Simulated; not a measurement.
# Electron bands of PtTe

PtTe (space group R3̄m, No. 166), a = 3.963 Å and c = 19.983 Å. The bands below were calculated with the LDA functional (a plane-wave cutoff of 420 eV and 12 × 12 × 12 k-points). Dots are the computed points. Zero is the Fermi level.

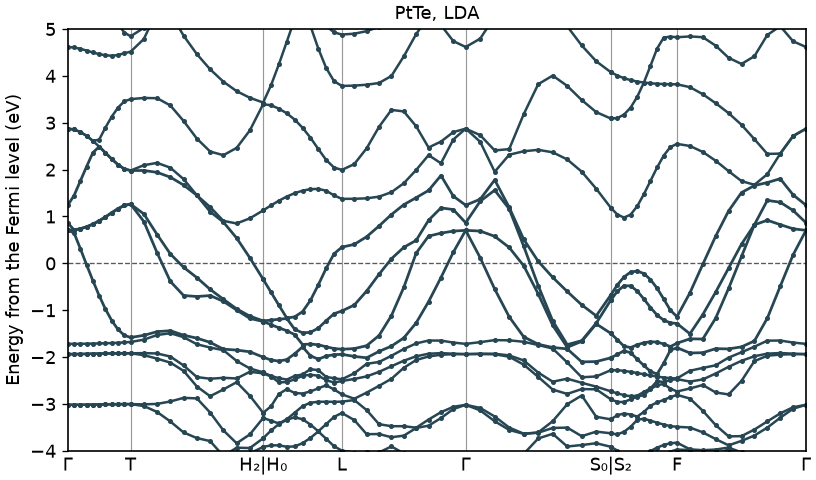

There is no gap: four bands pass through the Fermi level on the path. The lowest of them runs from −2.36 eV between F and S₂ (about 30 % of the way from F) to 0.70 eV at Γ. Another, higher up, runs from −1.83 eV at L to 1.26 eV at T. No spin–orbit coupling is included, which for Pt and Te changes the bands noticeably.

Run time: 33 s on 4 threads of Arm Neoverse N1, shared host (SCF and bands, LDA, TePt, 4 atoms, k-mesh 12×12×12, cutoff 420 eV).
